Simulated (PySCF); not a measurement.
# r2SCAN/6-31G run of PH3 (phosphine)

Aim: the vertical ionisation energy of PH3 (phosphine) at r2SCAN/6-31G, from 2 runs. 

Program for the calculation: PySCF 2.14.0.

5 further runs of the same task are left out: 5 set aside as unsound or not needed.

**What was measured.**

From NIST CCCBDB, for the gas: dipole moment 0.58 D.

The runs below are set against these values where they give the same quantity.

## 1. The molecule

PH3 has 4 atoms, charge 0, and is taken as a singlet. SMILES: `P`. The coordinates come from a PBE0-D4/def2-TZVP relaxation.

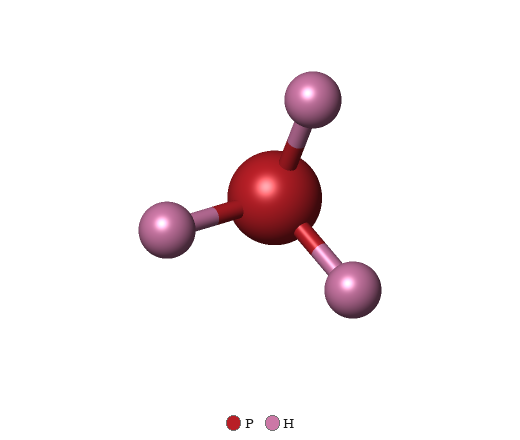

Viewed from a chosen angle; phosphorus red, hydrogen pink.

## 2. A single-point energy at r2SCAN/6-31G

The input, calc.py:

```python
# P
from pyscf import gto, dft

mol = gto.M(
    atom=[
    ('P', (0.346000, -0.326500, -0.332800)),
    ('H', (0.630900, -0.034000, 1.027000)),
    ('H', (-1.005500, -0.663000, -0.057200)),
    ('H', (0.028700, 1.023500, -0.636900)),
],
    verbose=3,
    spin=0,
    basis='6-31g',
    max_memory=1860,
)

mf = dft.RKS(mol)
mf.xc = 'r2scan'
mf.conv_tol = 1e-10
mf.grids.level = 5
mf.kernel()
if not mf.converged:
    mf = mf.newton().run(mf.mo_coeff, mf.mo_occ)

etot = mf.e_tot
print(f'total energy: {etot:.8f} hartree')
```

Command:

```console
$ OMP_NUM_THREADS=1 python calc.py
```

Standard output:

```text
converged SCF energy = -343.049858359933
total energy: -343.04985836 hartree
```

Run time: 3.6 s. Hardware: 1 thread of Arm Neoverse N1, shared host; peak memory 0.18 GiB.

## 3. The doublet cation at the same level

The input, run.py:

```python
from pyscf import gto, dft

system = gto.M(
    atom='''
P      0.653845    -0.616996    -0.628901
H      1.192228    -0.064251     1.940749
H     -1.900120    -1.252888    -0.108092
H      0.054235     1.934135    -1.203567
''',
    max_memory=1860,
    verbose=4,
    basis='6-31g',
    charge=1,
    unit='bohr',
    spin=1,
)

ks = dft.UKS(system, xc='r2scan')
ks.grids.level = 5
ks.conv_tol = 1e-10
ks.kernel()
if not ks.converged:
    ks = ks.newton().run(ks.mo_coeff, ks.mo_occ)

etot = ks.e_tot
print(f'total energy: {etot:.8f} hartree')
```

Command:

```console
$ OMP_NUM_THREADS=1 python run.py
```

Standard output:

```text
PySCF version 2.14.0

[INPUT] num. atoms = 4
[INPUT] num. electrons = 17
[INPUT] charge = 1
[INPUT] spin (= nelec alpha-beta = 2S) = 1
[INPUT] symmetry False subgroup None
[INPUT] Mole.unit = bohr
[INPUT] Symbol           X                Y                Z      unit          X                Y                Z       unit  Magmom
[INPUT]  1 P      0.345999873474  -0.326500222429  -0.332800077125 AA    0.653845000000  -0.616996000000  -0.628901000000 Bohr   0.0
[INPUT]  2 H      0.630899887821  -0.034000164979   1.027000142916 AA    1.192228000000  -0.064251000000   1.940749000000 Bohr   0.0
[INPUT]  3 H     -1.005500202013  -0.662999777435  -0.057199823083 AA   -1.900120000000  -1.252888000000  -0.108092000000 Bohr   0.0
[INPUT]  4 H      0.028699926034   1.023500164843  -0.636900228215 AA    0.054235000000   1.934135000000  -1.203567000000 Bohr   0.0

nuclear repulsion = 17.5426193037272
number of shells = 13
number of NR pGTOs = 58
number of NR cGTOs = 19
basis = 6-31g
ecp = {}

******** <class 'pyscf.dft.uks.UKS'> ********
method = UKS
initial guess = minao
damping factor = 0
level_shift factor = 0
DIIS = <class 'pyscf.scf.diis.CDIIS'>
diis_start_cycle = 1
diis_space = 8
diis_damp = 0
SCF conv_tol = 1e-10
SCF conv_tol_grad = None
SCF max_cycles = 50
direct_scf = True
direct_scf_tol = 1e-13
number electrons alpha = 9  beta = 8
XC library pyscf.dft.libxc version 7.0.0
    S. Lehtola, C. Steigemann, M. J.T. Oliveira, and M. A.L. Marques.,  SoftwareX 7, 1–5 (2018)
XC functionals = r2scan
    J. W. Furness, A. D. Kaplan, J. Ning, J. P. Perdew, and J. Sun.,  J. Phys. Chem. Lett. 11, 8208-8215 (2020)
    J. W. Furness, A. D. Kaplan, J. Ning, J. P. Perdew, and J. Sun.,  J. Phys. Chem. Lett. 11, 9248-9248 (2020)
    J. W. Furness, A. D. Kaplan, J. Ning, J. P. Perdew, and J. Sun.,  J. Phys. Chem. Lett. 11, 8208-8215 (2020)
    J. W. Furness, A. D. Kaplan, J. Ning, J. P. Perdew, and J. Sun.,  J. Phys. Chem. Lett. 11, 9248-9248 (2020)
radial grids:
    Treutler-Ahlrichs [JCP 102, 346 (1995); DOI:10.1063/1.469408] (M4) radial grids

becke partition: Becke, JCP 88, 2547 (1988); DOI:10.1063/1.454033
pruning grids: <function nwchem_prune>
grids dens level: 5
symmetrized grids: False
atomic radii adjust function: <function treutler_atomic_radii_adjust>
small_rho_cutoff = 0
Set gradient conv threshold to 1e-05
tot grids = 114208
init E= -342.918616619147
[... the frontier-level lines of each cycle are left out ...]

cycle= 1 E= -342.649545564438  delta_E= 0.269  |g|= 0.141  |ddm|= 1.15
cycle= 2 E= -342.659548070394  delta_E= -0.01  |g|= 0.104  |ddm|= 0.445
cycle= 3 E= -342.667739486263  delta_E= -0.00819  |g|= 0.0194  |ddm|= 0.183
cycle= 4 E= -342.668102029003  delta_E= -0.000363  |g|= 0.00259  |ddm|= 0.0326
cycle= 5 E= -342.668116517354  delta_E= -1.45e-05  |g|= 0.000929  |ddm|= 0.00743
cycle= 6 E= -342.668118919788  delta_E= -2.4e-06  |g|= 0.000152  |ddm|= 0.00409
cycle= 7 E= -342.668118959793  delta_E= -4e-08  |g|= 8.91e-06  |ddm|= 0.000506
cycle= 8 E= -342.668118959895  delta_E= -1.02e-10  |g|= 7.16e-07  |ddm|= 2.51e-05
cycle= 9 E= -342.668118959895  delta_E= 3.98e-13  |g|= 2.52e-07  |ddm|= 2.14e-06
Extra cycle  E= -342.668118959896  delta_E= -1.14e-12  |g|= 1.5e-07  |ddm|= 7.9e-07
converged SCF energy = -342.668118959896  <S^2> = 0.75248649  2S+1 = 2.0024849
total energy: -342.66811896 hartree
```

Run time: 6.6 s. Hardware: 1 thread of Arm Neoverse N1, shared host; peak memory 0.2 GiB.

## 4. Summary of results

At r2SCAN/6-31G:

```
                                          quantity          value
                         singlet PH3: total energy  -343.04986 Eh
                        singlet PH3: dipole moment         1.54 D
                          singlet PH3: HOMO energy       -6.67 eV
                          singlet PH3: LUMO energy        0.75 eV
                        singlet PH3: HOMO–LUMO gap        7.43 eV
                      doublet cation: total energy  -342.66812 Eh
doublet cation: HOMO energy (highest over α and β)      -16.81 eV
 doublet cation: LUMO energy (lowest over α and β)      -13.70 eV
                              doublet cation: ⟨S²⟩          0.752
vertical ionisation energy (to the doublet cation)      10.388 eV
```

Removing an electron at fixed nuclei costs 10.39 eV (240 kcal/mol). The negative HOMO energy of the first species, 6.67 eV, lies 3.72 eV below that difference. At r2SCAN/6-31G: The measured dipole moment is 0.58 D (NIST CCCBDB); the computed value is 0.96 D (165 %) too high. Mulliken charges (doublet cation) run from +0.16 on H2 to +0.51 on P1.
